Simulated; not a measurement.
# Run report: C, single-point calculation

System: C (Pnc2, 8 atoms in the cell).
Method: DFT LDA, scalar-relativistic, plane waves, PAW, PAW set soft_1, no spin polarisation.

The structure derives from an entry of the Crystallography Open Database. Figures and captions count atoms from 1; the log counts them from 0 in places.

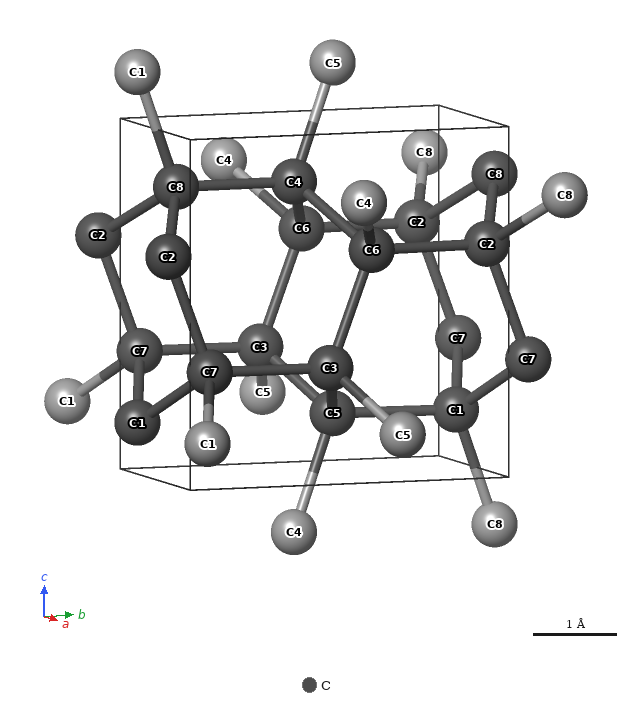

**Figure 1.** The input geometry (ball-and-stick view of the cell of the calculation, seen slightly off an axis; neighbours outside the cell are drawn fainter; atoms are numbered from 1 in the order of the input). An atom can appear more than once, as a periodic image. Near neighbours in the periodic cell (some may lie outside the picture): C has 4 C at 1.45 to 1.60 Å.

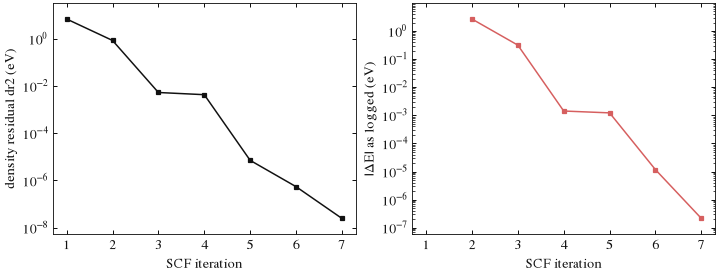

**Figure 2.** Convergence of the self-consistent field: density residual dr2 and size of the energy change against the SCF iteration. The residual falls at every step.

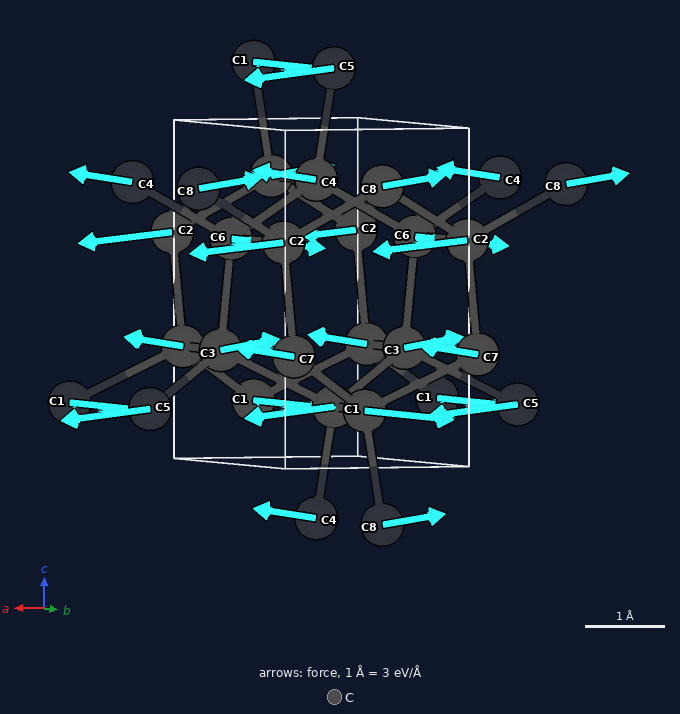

**Figure 3.** Forces on the atoms as teal arrows (ball-and-stick view of the cell of the calculation, seen at an oblique angle; neighbours outside the cell are drawn fainter; atoms are numbered from 1 in the order of the input). The largest act on C1, C2, C5, C6 (3.87 eV/Å); C3, C4, C7, C8 (2.64 eV/Å). The geometry is not a stationary point of this energy.

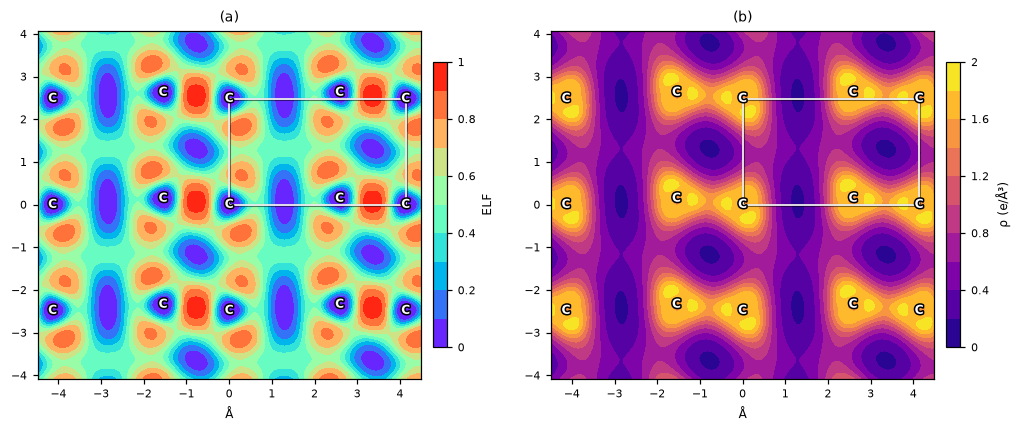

**Figure 4.** (a) ELF; (b) valence pseudo-density on the (001) plane of the conventional cell. Atoms in the plane: C. Away from the nuclei the density in this plane falls to 0.16 e/Å³ at its lowest. In a PAW calculation such maps are meaningful between the atoms, not at the nuclei.

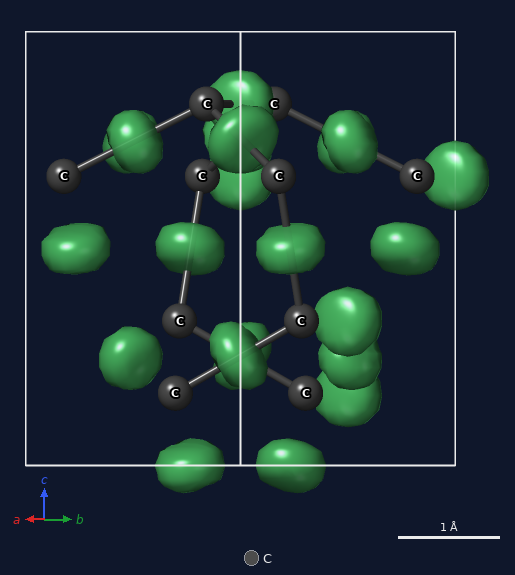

**Figure 5.** Isosurface of the ELF at 0.85 (green), seen along [110]. Core shells and regions of very low density are left out. Sticks mark near contacts. The outline is the cell set on symmetry axes. The ELF exceeds this value in 16 regions between bonded C–C atoms (shared pairs), counted in one cell of 8 atoms.  Values along the shortest contacts: C–C (1.53 Å): the ELF peaks at about 0.95 between the atoms, as expected for localised, shared-pair bonding.

The input that produced these results follows, with the program's output.

### Input
```yaml
crystal:
  lattice:
    - [-2.4831064207, 0.0, 0.0]
    - [0.0, 0.0, -4.1359115893]
    - [0.0, -4.3008664813, 0.0]
  atoms:
    - { symbol: C, position: [0.5289959381, 0.9371743693, 0.1666666667] }
    - { symbol: C, position: [-0.0289959381, 0.9371743693, 0.6666666667] }
    - { symbol: C, position: [1.0096653127, 0.4371743693, 0.3333333333] }
    - { symbol: C, position: [0.4903346873, 0.4371743693, 0.8333333333] }
    - { symbol: C, position: [0.4710040619, 0.5628256307, 0.1666666667] }
    - { symbol: C, position: [0.0289959381, 0.5628256307, 0.6666666667] }
    - { symbol: C, position: [0.9903346873, 0.0628256307, 0.3333333333] }
    - { symbol: C, position: [0.5096653127, 0.0628256307, 0.8333333333] }
basis:
  ecutwfc: 520.0
kpoints:
  mp_grid: { grid: [10, 6, 6] }
hamiltonian:
  xc: lda
  pseudopotentials: { kind: paw, paw: { folder: soft_1 } }
scf:
  occupations: { method: gaussian, width: 0.05 }
output:
  forces: true
  stress: true
  eigenvalues: true
  write_density: true
  write_potential: true
  elf: true
  volumetric_format: npy
```

Command:
```bash
dft run input.yaml --threads 2 --pin off --max-ram 4096MiB --backend cpu --events-out ev --progress --plain --runs-dir out
```

### The program's output
```
Warning: [file] the record states the generating functional pbe (its physics header spells it `PBE`), which answers neither for hamiltonian.xc's functional nor for the lda family's — results may be inconsistent (PPs are generated against a specific XC)
Engine: dft, aarch64-unknown-linux-gnu
Pseudopotentials: kind: paw
Pseudopotential: C, paw, valence charge 4, recommended cutoff 420 eV (normal), [file]
Functional definition: SPW92
  exchange = slater_x
  correlation = pw_c
Crystal: 8 atoms, lattice volume = 44.170 Å³
Basis set: ecut = 520 eV, 1169 PW (Γ)
Bands: 24, of which v1, the nominal top of the filled ones, is band 16 counted from 1 (15 counted from 0)
Symmetry: 4 space group operations
Space group: Pnc2 (ITA 30), of the structure as read, at distance tolerance 3.5e-5 Å
k-points: 96 of 360 (time reversal used)
Non-local potential: C, projectors of the file, l = 0: 2, l = 1: 2, l = 2: 1
PAW form: soft (Blöchl's): semilocal exchange-correlation on the pseudo side does not see the compensation charge
PAW frozen core: C, regenerated for the run's functional, and the local potential with it (the file was generated under x = pbe(κ = 0.804, μ = 0.2195149727645171), c = pbe(β = 0.06672455060314922))
PAW one-centre angular grid: C, 110 points (default); XC on 64 Gauss nodes
Initial density: superposition of atomic densities (chi_scale 0.1, normalization cell)
Initial wavefunctions: pseudopotential atomic-orbital guess
Functional: x = slater, c = lda
SCF iter   1: F=—  HF=-1946.084761 eV  |F-HF|=—  |Δ(HF+E_count)|=         —  Δρ=1.48e-1  dr2=6.85e0  ethr=3.10e-3  ⟨swp⟩=6.0  Hψ=10982  notcnv=0  defer=3
preconditioner: auto → none  [insulator: Δε(μ)=4.221 eV  Ē_g=17.186 eV  σ=0.050 eV  W_gap=1.00  n_scr=10 (ndim 8)  ℏωp=31.6 eV  f_vac=0.000  D(μ)=0.00/eV (n_scr^D=0)  ε∞_Penn≈4.4]
SCF iter   2: F=—  HF=-1943.416421 eV  |F-HF|=—  |Δ(HF+E_count)|=    2.67e0  Δρ=5.56e-2  dr2=8.47e-1  ethr=3.10e-3  ⟨swp⟩=3.0  Hψ=5488  notcnv=0  defer=306
SCF iter   3: F=—  HF=-1943.102848 eV  |F-HF|=—  |Δ(HF+E_count)|=   3.14e-1  Δρ=5.97e-3  dr2=5.31e-3  ethr=2.65e-3  ⟨swp⟩=2.1  Hψ=3880  notcnv=0  defer=306
SCF iter   4: F=—  HF=-1943.104268 eV  |F-HF|=—  |Δ(HF+E_count)|=   1.42e-3  Δρ=2.39e-3  dr2=4.29e-3  ethr=1.66e-5  ⟨swp⟩=2.1  Hψ=3954  notcnv=0  defer=306
SCF iter   5: F=—  HF=-1943.103046 eV  |F-HF|=—  |Δ(HF+E_count)|=   1.22e-3  Δρ=2.08e-4  dr2=7.12e-6  ethr=1.34e-5  ⟨swp⟩=2.0  Hψ=3067  notcnv=0  defer=306
SCF iter   6: F=—  HF=-1943.103058 eV  |F-HF|=—  |Δ(HF+E_count)|=   1.16e-5  Δρ=6.32e-5  dr2=5.48e-7  ethr=2.22e-8  ⟨swp⟩=2.0  Hψ=3813  notcnv=0  defer=306
SCF iter   7: F=-1943.103058 eV  HF=-1943.103058 eV  |F-HF|=1.88e-8  |Δ(HF+E_count)|=   2.14e-7  Δρ=6.62e-6  dr2=2.48e-8  ethr=3.13e-10  ⟨swp⟩=16.2  Hψ=17591  notcnv=0
SCF 1 converged in 7 iterations: F = -1943.103058 eV  dr2 = 2.48e-8
  greatest PAW one-centre occupation: 0.647 electrons in one spin orbital (limit 2), on the C atom at site 5 (counted from 0), in its partial waves of l = 0
SCF converged after 7 iterations
Free energy (F): -1943.103058 eV
Harris-Foulkes:  -1943.103058 eV  (|F-HF|=1.88e-8)
Internal energy: -1943.103058 eV  (E = F + TS)
E sigma→0 (E₀):  -1943.103058 eV
Fermi energy:    15.374295 eV
--- Per-component energies (eV) ---
  E_band       = 143.647496
  E_kinetic    = 726.499633
  E_local      = -447.414779  (includes V_loc(G=0)·N_el)
  E_nonlocal   = 193.167474
  E_hartree    = 106.058304
  E_xc         = -380.753239
  E_vxc        = -471.582504  (∫ρ·V_xc dr)
  E_paw        = -740.726778  (= ΣΔE_a)
  E_vpaw       = -69.138796  (= ΣTr[D̂ρ^β])
  E_aug_tail   = 0.000003  (compensation charges beyond the density's cutoff)
  E_ewald      = -1400.436334
  E_core_change = 0.502660  (= ΣΔE_core)
  E_smearing   = -0.000000  (= −TS)
  E_closure    = -0.000000  (closes the sum)
  Σ components = -1943.103058   (vs F -1943.103058, Δ=0.00e0)
--- Forces (eV/Å), atoms counted from 1 ---
  atom   1  C      3.83769902     0.41867170     0.28161935
  atom   2  C     -3.83769902     0.41867170     0.28161935
  atom   3  C      2.58972197    -0.41867010     0.27440253
  atom   4  C     -2.58972197    -0.41867010     0.27440253
  atom   5  C     -3.83769902     0.41867170    -0.28161935
  atom   6  C      3.83769902     0.41867170    -0.28161935
  atom   7  C     -2.58972197    -0.41867010    -0.27440253
  atom   8  C      2.58972197    -0.41867010    -0.27440253
  max |Σ_I F_I| component: 6.38e-6 eV/Å
--- Stress (GPa, compression-positive) ---
        6.180732       0.000000       0.000000
        0.000000       4.296916       0.000000
        0.000000       0.000000       1.151886
  P = ⅓ Tr σ = 3.8765 GPa (38.765 kbar)
--- Band table (eV; the first three rows and the last of 96) ---
  k-point 0: bands = ["-8.1613", "-2.7514", "-2.4323", "-1.0584", "-0.1219", "2.4528", "3.7278", "4.4022", "7.3223", "7.6551", "9.9149", "10.8943", "11.2720", "13.6804", "13.8969", "13.9176", "17.9031", "18.3132", "18.7450", "18.7684", "21.8716", "22.0463", "22.1623", "22.8122"]
  k-point 1: bands = ["-7.9858", "-3.9321", "-2.2768", "0.0458", "0.3651", "1.3380", "3.7801", "5.0743", "7.4782", "8.3898", "9.5143", "10.5332", "10.9073", "13.1648", "13.4697", "13.6377", "18.0133", "18.6995", "18.8309", "19.0320", "22.1014", "22.1315", "22.6227", "22.6720"]
  k-point 2: bands = ["-7.4612", "-5.4000", "-1.8115", "0.0210", "0.5389", "1.9895", "3.2831", "7.0405", "7.7465", "7.9223", "9.7046", "9.7471", "10.8767", "11.4712", "12.9463", "13.0288", "18.2756", "18.7967", "19.4257", "19.4881", "22.1573", "22.2690", "22.8949", "23.7495"]
  k-point 95: bands = ["-1.3504", "-1.3504", "-1.1987", "-1.1987", "0.4941", "0.4941", "0.9304", "0.9304", "8.4414", "8.4414", "8.4924", "8.4924", "9.0025", "9.0025", "9.1937", "9.1937", "19.3971", "19.3971", "19.5725", "19.5725", "20.3740", "20.3740", "21.1841", "21.1841"]
```

### Results in brief

| quantity | value |
| --- | --- |
| outcome | converged |
| space group (tolerance 0.01 Å) | Pnc2 (30) |
| electrons treated | 32 |
| free energy | −1943.1031 eV |
| Fermi energy | 15.374 eV |
| gap on the k-point mesh | 2.91 eV |
| pressure | 3.88 GPa |
| largest force (length of the vector) | 3.871 eV/Å |
| hardware | 2 threads of Arm Neoverse V1, 24 GiB of memory available, shared host |
| wall time | 10 s (CPU time 20 s) |
| peak memory | 0.4 GiB |

### Notes

Warnings of the run: the PAW datasets were made with another functional.
